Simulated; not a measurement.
# How TlCl (Pm-3m) expands on warming

How much does TlCl expand with temperature?

Method: DFT RPBE, scalar-relativistic, plane waves, PAW.

The database entry behind the starting cell differs from later determinations by our own check (0.1 to 0.3 % short, probably kX units), so it need not match the best structure at ambient conditions.

### Step 1. Set-up

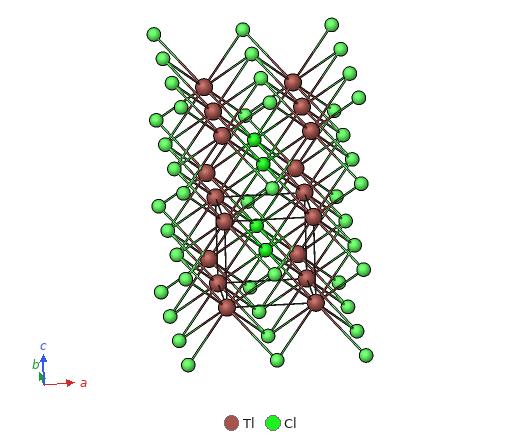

The starting structure, seen slightly off an axis (thallium brown, chlorine green). 1×2×2 cells are drawn. Some periodic images of atoms are drawn too.

### Step 2. Probe on a coarse mesh

A cheap single point shows whether the cell is a metal or an insulator and how far it is from rest; that sets the k-mesh and the occupations of what follows.

input.yaml

```yaml
crystal:
  lattice:
    - [3.834, 0.0, 0.0]
    - [0.0, 3.834, 0.0]
    - [0.0, 0.0, 3.834]
  atoms:
    - { symbol: Tl, position: [0.0, 0.0, 0.0] }
    - { symbol: Cl, position: [0.5, 0.5, 0.5] }
kpoints:
  mp_grid: { grid: [6, 6, 6] }
hamiltonian:
  xc: rpbe
scf:
  occupations: { method: gaussian, width: 0.1 }
  lower_state_search: "off"
output:
  forces: true
  stress: true
  eigenvalues: true
```

Command:

```
$ dft run input.yaml --threads 8 --pin off --max-ram 16384MiB --backend cpu --events-out ev --progress --plain --runs-dir out
```

Numbers of over 12 decimals in the logs are rounded to 6 here.

What it wrote:

```text
Engine: dft, aarch64-unknown-linux-gnu
Pseudopotentials: kind: paw
Pseudopotential: Tl, paw, valence charge 13, recommended cutoff 420 eV (normal), Tl.paw
Pseudopotential: Cl, paw, valence charge 7, recommended cutoff 420 eV (normal), Cl.paw
Functional definition: RPBE
  parameter kappa = 0.804
  parameter beta = 0.066725
  exchange = rpbe_x(kappa = kappa, mu = beta*pi^2/3)
  correlation = pbe_c(beta = beta)
Crystal: 2 atoms, lattice volume = 56.358 Å³
Basis set: ecut = 420 eV, 1141 PW (Γ), exchange–correlation on 54×54×54 points (8 copies of the dense FFT grid, shifted against one another)
Bands: 14, of which v1, the nominal top of the filled ones, is band 10 counted from 1 (9 counted from 0)
Symmetry: 48 space group operations
Space group: Pm-3m (ITA 221), of the structure as read, at distance tolerance 3.8e-5 Å
k-points: 20 of 216
Non-local potential: Tl, projectors of the file, l = 0: 2, l = 1: 2, l = 2: 2, l = 3: 1
Non-local potential: Cl, projectors of the file, l = 0: 2, l = 1: 2, l = 2: 2
PAW form: soft (Blöchl's): semilocal exchange-correlation on the pseudo side does not see the compensation charge
PAW frozen core: Tl, regenerated for the run's functional, and the local potential with it (the file was generated under x = pbe(κ = 0.804, μ = 0.219515), c = pbe(β = 0.066725))
PAW frozen core: Cl, regenerated for the run's functional, and the local potential with it (the file was generated under x = pbe(κ = 0.804, μ = 0.219515), c = pbe(β = 0.066725))
PAW one-centre angular grid: Tl, 590 points (default); XC on 64 Gauss nodes
PAW one-centre angular grid: Cl, 110 points (default); XC on 64 Gauss nodes
Initial density: superposition of atomic densities (neutral atoms: chi_scale 0, normalization atom), corrected by the library's trained network
Initial wavefunctions: pseudopotential atomic-orbital guess
Functional: x = rpbe, c = pbe(β = 0.066725)
SCF iter   1: F=—  HF=-12544.332039 eV  |F-HF|=—  |Δ(HF+E_count)|=         —  Δρ=3.44e-3  dr2=8.88e-3  ethr=1.77e-3  ⟨swp⟩=6.0  Hψ=1558  notcnv=0
preconditioner: auto → none  [insulator: Δε(μ)=2.252 eV  Ē_g=13.610 eV  σ=0.100 eV  W_gap=1.00  n_scr=6 (ndim 8)  ℏωp=22.1 eV  f_vac=0.000  D(μ)=0.00/eV (n_scr^D=0)  ε∞_Penn≈3.6]
SCF iter   2: F=—  HF=-12544.330453 eV  |F-HF|=—  |Δ(HF+E_count)|=   1.59e-3  Δρ=1.80e-3  dr2=2.10e-3  ethr=4.44e-5  ⟨swp⟩=3.0  Hψ=642  notcnv=0
SCF iter   3: F=—  HF=-12544.329822 eV  |F-HF|=—  |Δ(HF+E_count)|=   6.31e-4  Δρ=5.96e-4  dr2=9.98e-5  ethr=1.05e-5  ⟨swp⟩=2.0  Hψ=369  notcnv=0
SCF iter   4: F=—  HF=-12544.329840 eV  |F-HF|=—  |Δ(HF+E_count)|=   1.72e-5  Δρ=1.97e-4  dr2=1.93e-5  ethr=4.99e-7  ⟨swp⟩=2.1  Hψ=434  notcnv=0
SCF iter   5: F=—  HF=-12544.329843 eV  |F-HF|=—  |Δ(HF+E_count)|=   3.86e-6  Δρ=1.89e-5  dr2=2.74e-7  ethr=9.64e-8  ⟨swp⟩=2.2  Hψ=409  notcnv=0
SCF iter   6: F=-12544.329843 eV  HF=-12544.329843 eV  |F-HF|=1.76e-8  |Δ(HF+E_count)|=   6.31e-8  Δρ=5.06e-6  dr2=2.30e-8  ethr=5.00e-10  ⟨swp⟩=5.8  Hψ=1364  notcnv=0
SCF 1 converged in 6 iterations: F = -12544.329843 eV  dr2 = 2.30e-8
  greatest PAW one-centre occupation: 0.968 electrons in one spin orbital (limit 2), on the Tl atom at site 0 (counted from 0), in its partial waves of l = 2
SCF converged after 6 iterations
Free energy (F): -12544.329843 eV
Harris-Foulkes:  -12544.329843 eV  (|F-HF|=1.76e-8)
Internal energy: -12544.329843 eV  (E = F + TS)
E sigma→0 (E₀):  -12544.329843 eV
Fermi energy:    6.466437 eV
--- Per-component energies (eV) ---
  E_band       = -36.322139
  E_kinetic    = 493.168741
  E_local      = -1192.249915  (includes V_loc(G=0)·N_el)
  E_nonlocal   = 345.548104
  E_hartree    = 423.392680
  E_xc         = -339.784797
  E_vxc        = -264.811481  (∫ρ·V_xc dr)
  E_paw        = -10838.848019  (= ΣΔE_a)
  E_vpaw       = -264.765301  (= ΣTr[D̂ρ^β])
  E_aug_tail   = 0.000122  (compensation charges beyond the density's cutoff)
  E_ewald      = -1435.613851
  E_core_change = 0.057091  (= ΣΔE_core)
  E_smearing   = -0.000000  (= −TS)
  E_closure    = 0.000000  (closes the sum)
  Σ components = -12544.329843   (vs F -12544.329843, Δ=0.00e0)
--- Forces (eV/Å), atoms counted from 1 ---
  atom   1  Tl    -0.00000000     0.00000000    -0.00000000
  atom   2  Cl     0.00000000     0.00000000     0.00000000
  max |Σ_I F_I| component: 2.93e-30 eV/Å
--- Stress (GPa, compression-positive) ---
        3.533560      -0.000000       0.000000
        0.000000       3.533560       0.000000
        0.000000       0.000000       3.533560
  P = ⅓ Tr σ = 3.5336 GPa (35.336 kbar)
--- Band table (eV; the first three rows and the last of 20) ---
  k-point 0: bands = [... 6 lower, 0.8698, 3.8260, 3.8260, 3.8260, 13.2593, 13.2593, 13.2593, 13.3009]
  k-point 1: bands = [... 6 lower, 0.6249, 3.9253, 3.9253, 4.0630, 11.1077, 12.9385, 12.9385, 13.4654]
  k-point 2: bands = [... 6 lower, 0.1766, 4.1350, 4.1350, 4.7294, 8.8114, 12.3078, 12.3078, 13.8971]
  k-point 19: bands = [... 6 lower, 3.2294, 3.3432, 3.3432, 3.3432, 8.0217, 8.0217, 8.0217, 18.3740]
```

It took 0.94 s on 8 threads of Arm Neoverse V1, shared host; peak memory 0.32 GiB; 2.1 s of CPU time.

Numbers from this step:

```yaml
pressure: 3.534 GPa
gap_on_the_k_mesh: 2.231 eV
volume_per_atom: 28.18 Å³/atom
```

The start is under 3.5 GPa at this level and looks like an insulator or semiconductor on this mesh.

### Step 3. Finding the static equilibrium

Phonons are second derivatives about a minimum, so cell and atoms are relaxed first, inside the symmetry of the start.

input.yaml, the sections that differ from step 2:

```yaml
kpoints:
  mp_grid: { grid: [8, 8, 8] }
scf:
  occupations: { method: gaussian, width: 0.02 }
  lower_state_search: "off"
output:
  forces: true
  stress: true
  eigenvalues: true
  write_density: true
  write_potential: true
  elf: true
  volumetric_format: npy
relax:
  adjacent_minimum: "off"
  f_tol: 0.005
  max_steps: 80
  cell: { stress_tol: 0.05 }
# crystal, hamiltonian: as in step 2
```

What it wrote:

```text
[...]
Crystal: 2 atoms, lattice volume = 56.358 Å³
Basis set: ecut = 420 eV, 1141 PW (Γ), exchange–correlation on 54×54×54 points (8 copies of the dense FFT grid, shifted against one another)
Bands: 14, of which v1, the nominal top of the filled ones, is band 10 counted from 1 (9 counted from 0)
Symmetry: 48 space group operations
[...]
k-points: 35 of 512
[...]
SCF iter   1: F=—  HF=-12544.332335 eV  |F-HF|=—  |Δ(HF+E_count)|=         —  Δρ=3.43e-3  dr2=8.81e-3  ethr=1.77e-3  ⟨swp⟩=6.3  Hψ=2751  notcnv=0
[...]
SCF iter   6: F=-12544.330106 eV  HF=-12544.330107 eV  |F-HF|=2.91e-8  |Δ(HF+E_count)|=   5.35e-8  Δρ=6.35e-6  dr2=3.75e-8  ethr=5.00e-10  ⟨swp⟩=8.9  Hψ=3634  notcnv=0
SCF 1 converged in 6 iterations: F = -12544.330106 eV  dr2 = 3.75e-8
[...]
relax step   1: F+E_penalty+E_count = -12544.33010650 eV  Δ(F+E_penalty+E_count) = +0.000e0 eV  max|allowed force component| = 3.616e-31 eV/Å  Δτ_max = 0.0000 Å  P = +3.528 GPa  Ω = 56.358 Å³  (6 SCF iters, dr2 threshold 1.00e-7 eV, accepted)
Crystal: 2 atoms, lattice volume = 61.216 Å³
Basis set: ecut = 420 eV, 1213 PW (Γ), exchange–correlation on 54×54×54 points (8 copies of the dense FFT grid, shifted against one another)
[...]
iter 1 solved again at ethr=8.48e-5 eV; its pass at ethr=3.10e-3 eV (dr2=1.70e-2 eV) is discarded
[...]
SCF iter   6: F=-12544.401415 eV  HF=-12544.401415 eV  |F-HF|=6.36e-8  |Δ(HF+E_count)|=   3.32e-7  Δρ=6.80e-6  dr2=2.89e-8  ethr=1.00e-9  ⟨swp⟩=8.9  Hψ=3437  notcnv=0
SCF 2 converged in 6 iterations: F = -12544.401415 eV  dr2 = 2.89e-8
relax step   2: F+E_penalty+E_count = -12544.40141548 eV  Δ(F+E_penalty+E_count) = -7.131e-2 eV  max|allowed force component| = 4.404e-30 eV/Å  Δτ_max = 0.0000 Å  P = +1.387 GPa  Ω = 61.216 Å³  energy of the carried Pulay correction = -6.948e-4 eV  (6 SCF iters, dr2 threshold 2.00e-7 eV, accepted)
Crystal: 2 atoms, lattice volume = 64.831 Å³
Basis set: ecut = 420 eV, 1309 PW (Γ), exchange–correlation on 54×54×54 points (8 copies of the dense FFT grid, shifted against one another)
[...]
SCF iter   5: F=-12544.419566 eV  HF=-12544.419566 eV  |F-HF|=7.83e-8  |Δ(HF+E_count)|=   5.40e-6  Δρ=1.48e-5  dr2=1.69e-7  ethr=1.00e-9  ⟨swp⟩=10.6  Hψ=3754  notcnv=0
SCF 3 converged in 5 iterations: F = -12544.419566 eV  dr2 = 1.69e-7
  Residual-converged pass: ⟨swp⟩=1.1  Hψ=635  notcnv=0  max |occ|·‖R‖ = 7.0e-9 eV (tolerance 1.0e-8 eV)  dr2=1.69e-7  dr2_onsite=2.50e-8  max |Δocc| = 0.0e0
relax step   3: F+E_penalty+E_count = -12544.41956595 eV  Δ(F+E_penalty+E_count) = -1.815e-2 eV  max|allowed force component| = 2.671e-31 eV/Å  Δτ_max = 0.0000 Å  P = +0.321 GPa  Ω = 64.831 Å³  energy of the carried Pulay correction = -1.155e-3 eV  (5 SCF iters, dr2 threshold 2.00e-7 eV, accepted)
[...]
relax step   4: F+E_penalty+E_count = -12544.42074944 eV  Δ(F+E_penalty+E_count) = -1.183e-3 eV  max|allowed force component| = 6.594e-31 eV/Å  Δτ_max = 0.0000 Å  P = -0.005 GPa  Ω = 66.225 Å³  energy of the carried Pulay correction = -1.321e-3 eV  (5 SCF iters, dr2 threshold 2.00e-7 eV, accepted)
Basis set: ecut = 420 eV, 1309 PW (Γ), exchange–correlation on 60×60×60 points (8 copies of the dense FFT grid, shifted against one another)
[...]
SCF iter   1: F=—  HF=-12544.421727 eV  |F-HF|=—  |Δ(HF+E_count)|=         —  Δρ=1.81e-4  dr2=3.73e-6  ethr=4.36e-6  ⟨swp⟩=2.2  Hψ=3956  notcnv=0
eigensolver tolerance schedule: the retry pair's looser diagonalisation over-reported the residual by 232.97 of it (diagonalisation noise at 0.49 of the residual, at the tolerance the schedule requests for it); recorded, not acted on — ethr = c·dr2/N_el stays at c = 1.0e-1
[...]
SCF iter   2: F=—  HF=-12544.421806 eV  |F-HF|=—  |Δ(HF+E_count)|=   7.94e-5  Δρ=9.21e-5  dr2=8.31e-7  ethr=1.86e-8  ⟨swp⟩=2.0  Hψ=836  notcnv=0
[...]
SCF iter   6: F=-12544.421828 eV  HF=-12544.421828 eV  |F-HF|=4.00e-11  |Δ(HF+E_count)|=   1.04e-9  Δρ=1.45e-7  dr2=1.30e-11  ethr=1.00e-12  ⟨swp⟩=4.1  Hψ=2311  notcnv=0
SCF 5 converged in 6 iterations: F = -12544.421828 eV  dr2 = 1.30e-11
relax step   5: F+E_penalty+E_count = -12544.42182841 eV  Δ(F+E_penalty+E_count) = -1.079e-3 eV  max|allowed force component| = 3.533e-31 eV/Å  Δτ_max = 0.0000 Å  P = -0.012 GPa  Ω = 66.225 Å³  stress off target by 1.25e-2 GPa  SCF on the basis re-selected at this cell (its energy is not comparable with the rows above)  (6 SCF iters)
basis re-selected at this cell: Δ(F+E_penalty+E_count) = -1.079e-3 eV, ΔP = -0.008 GPa vs the last step (what re-selecting the basis moved, of the pressure what is left beyond the Pulay correction that the steps carried, after the strain that the cell walked since its last selection, with what the two solves' SCF thresholds leave and, on support functions, any second-order correction that the steps lacked; it is no measure of the basis error at this ecutwfc). The dense FFT grid was sized anew with the basis: this SCF ran on 30×30×30 points, the steps before it on 27×27×27, so part of this shift can come from that change (see relax.cell in the input reference). [rest of the remark cut]
SCF converged after 6 iterations
Free energy (F): -12544.421828 eV
[...]
Internal energy: -12544.421828 eV  (E = F + TS)
E sigma→0 (E₀):  -12544.421828 eV
Fermi energy:    4.660259 eV
[...]
--- Stress (GPa, compression-positive) ---
       -0.012489      -0.000000      -0.000000
       -0.000000      -0.012489       0.000000
       -0.000000       0.000000      -0.012489
  P = ⅓ Tr σ = -0.0125 GPa (-0.125 kbar)
--- Band table (eV; the first three rows and the last of 35) ---
  k-point 0: bands = [... 6 lower, -0.7945, 2.5134, 2.5134, 2.5134, 10.6603, 10.6603, 10.6603, 11.6866]
  k-point 1: bands = [... 6 lower, -0.8499, 2.5541, 2.5541, 2.5708, 9.4550, 10.5531, 10.5531, 11.7882]
  k-point 2: bands = [... 6 lower, -0.9882, 2.6551, 2.6551, 2.7761, 7.8398, 10.2867, 10.2867, 12.0827]
  k-point 34: bands = [... 6 lower, 1.0085, 2.1005, 2.1005, 2.1005, 6.5491, 6.5491, 6.5491, 15.5886]
--- Relaxed structure (4 steps of the walk, 4 accepted, 1 SCFs on fresh bases) ---
  F+E_penalty+E_count = -12544.42182841 eV   max|allowed force component| = 3.533e-31 eV/Å   (the final SCF, on the basis selected at the relaxed cell)
  cell:  # Å, volume = 66.2250 Å³
    - [4.045826, 0, 0]
    - [0, 4.045826, 0]
    - [0, 0, 4.045826]
  atoms:
    - { symbol: Tl, position: [0, 0, 0] }
    - { symbol: Cl, position: [0.5, 0.5, 0.5] }
```

Run time: 2.1 s. Hardware: 8 threads; peak memory 0.4 GiB; 12 s of CPU time.

Step by step:

```csv
step,energy less that of the first step (eV),largest force component (eV/Å),pressure (GPa),volume (Å³)
1,0.0000,0.0000,3.53,56.36
2,-0.0713,0.0000,1.39,61.22
3,-0.0895,0.0000,0.32,64.83
4,-0.0906,0.0000,0.00,66.22
5*,-0.0917,0.0000,-0.01,66.22
```

Relaxation steps marked * repeat the geometry before them on a plane-wave basis chosen anew for their cell, so energy and pressure can jump there.

Forces are held to the 48 operations that the run works with; a distortion that breaks them can't arise in this run.

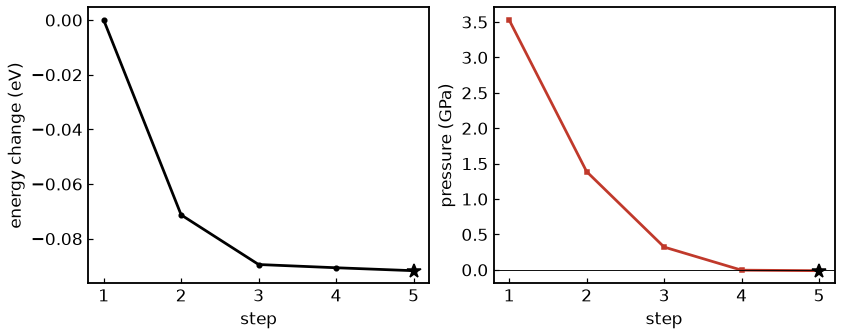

Energy and pressure along the relaxation. Stars mark steps on a basis chosen anew.

```csv
"conventional cell, symmetrised",before,after,change
a (Å),3.834,4.046,+5.5 %
b (Å),3.834,4.046,+5.5 %
c (Å),3.834,4.046,+5.5 %
volume (Å³/atom),28.18,33.11,+17.5 %
```

The relaxed structure:

```xyz
2
Lattice="4.0458 0.0000 0.0000 0.0000 4.0458 0.0000 0.0000 0.0000 4.0458" Properties=species:S:1:pos:R:3 pbc="T T T"
Tl    0.0000    0.0000    0.0000
Cl    2.0229    2.0229    2.0229
```

Numbers from this step:

```
pressure          : -0.01249 GPa
gap on the k-mesh : 2.590 eV
volume per atom   : 33.11 Å³/atom
```

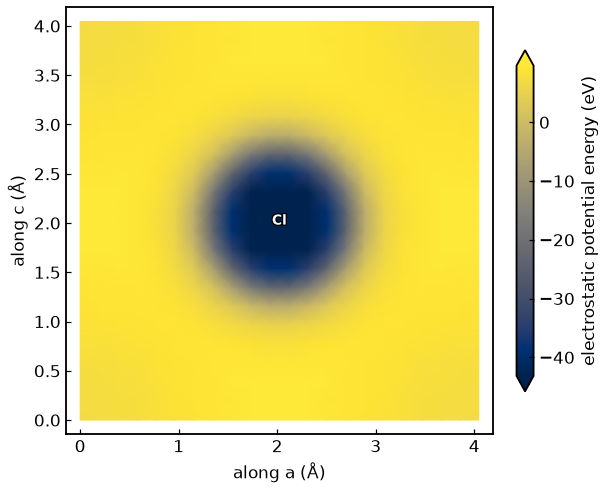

Electrostatic potential energy in the ac plane at fractional y = 0.500, with atoms of Cl within 0.2 Å of it. With pseudopotentials it is smooth inside the atoms' cores, unlike the true potential.

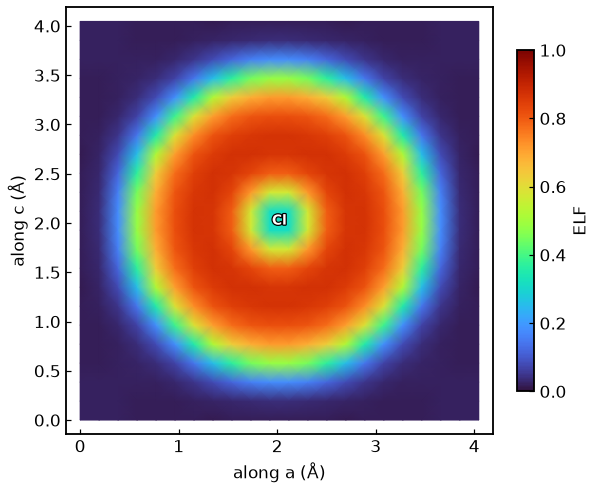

ELF in the ac plane at fractional y = 0.500, with atoms of Cl within 0.2 Å of it. It is the smooth field of the valence electrons, not physical close to the nuclei.

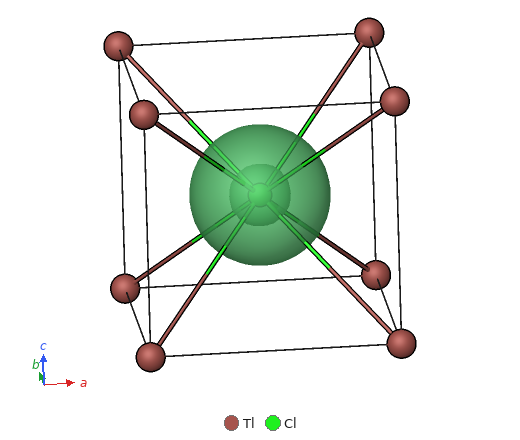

Surface of ELF = 0.79.

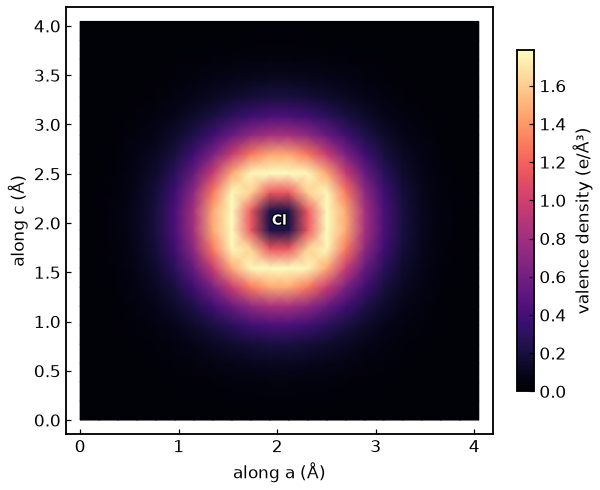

Valence density in the ac plane at fractional y = 0.500, with atoms of Cl within 0.2 Å of it. It is the smooth field of the valence electrons, not physical close to the nuclei.

The relaxation ends with a pressure of -0.01 GPa.

(Part 1 of 3 ends here.)

[Logs are printed without paths, hosts, clocks, repeated set-up lines and the standing remarks that a program may print on its own settings, such as how far it seeks lower states.]

[Hosts, paths, dates, database ids (printed as entryN), source tags and the programs' standing remarks are cut or masked in the printed files.]

[A step with changed settings may run another functional than the one named; its input shows which.]
